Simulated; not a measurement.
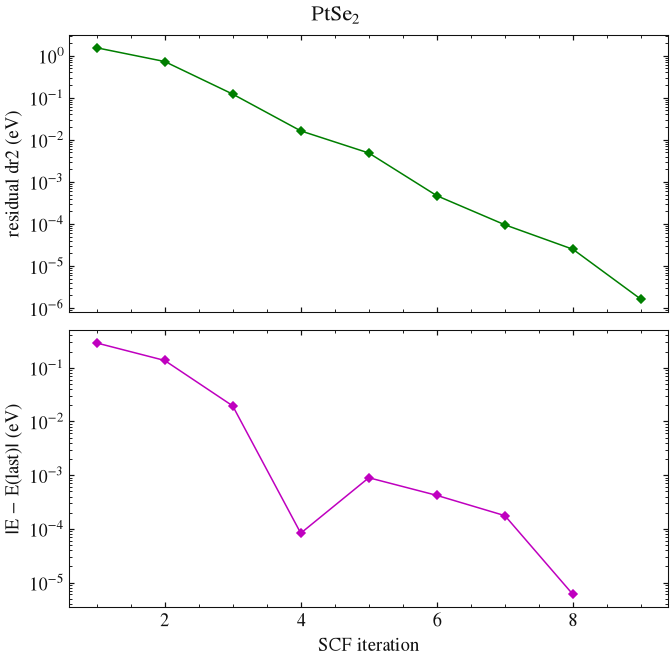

The plot shows the SCF iterations of a calculation: density residual dr2, distance of the Harris–Foulkes energy from its last value.

PtSe₂ (6 atoms in the cell), run with an electronic-structure code.

```
crystal:
  lattice:
    - [-3.7240006046, 0.0, 0.0]
    - [-1.8620003023, -3.2250791273, 0.0]
    - [-2.3276865779, -1.3438904723, 10.124]
  atoms:
    - { symbol: Pt, position: [-0.312525, -0.312525, 0.75] }
    - { symbol: Pt, position: [-0.104175, -0.104175, 0.25] }
    - { symbol: Se, position: [-0.0312791667, -0.0312791667, 0.875] }
    - { symbol: Se, position: [0.1770708333, 0.1770708333, 0.375] }
    - { symbol: Se, position: [0.6145791667, 0.6145791667, 0.125] }
    - { symbol: Se, position: [0.4062291667, 0.4062291667, 0.625] }
basis:
  ecutwfc: 420
kpoints:
  mp_grid: { grid: [14, 14, 5] }
hamiltonian:
  xc: pbe
  dispersion: d3bj
  pseudopotentials: { kind: paw_fr }
scf:
  occupations: { method: gaussian, width: 0.15 }
output:
  forces: true
  eigenvalues: true
  stress: true
magnetization:
  noncollinear: true
  spin_orbit: true
```

Launched with:
```bash
dft run input.yaml --threads 2 --pin off --max-ram 5120MiB --backend cpu --events-out ev --progress --plain --runs-dir out
```

> How did this run end?

It did not finish: the time limit cut it off after 9 iterations. The residual is still falling at the last step (down to 1.6 × 10⁻⁶). From the first spectrum the program read the system as a metal and chose the Kerker preconditioner.

> What is the residual at the start and at the end?

It starts near 2 and ends near 2 × 10⁻⁶ eV.

Run time: the run behind this (6 atoms in its input) was stopped at its time limit after 2.4 min of wall time on 2 threads of Intel Xeon Platinum 8488C (Sapphire Rapids), with a peak memory of 4 GiB. The host was shared with other jobs. The program was a development build.
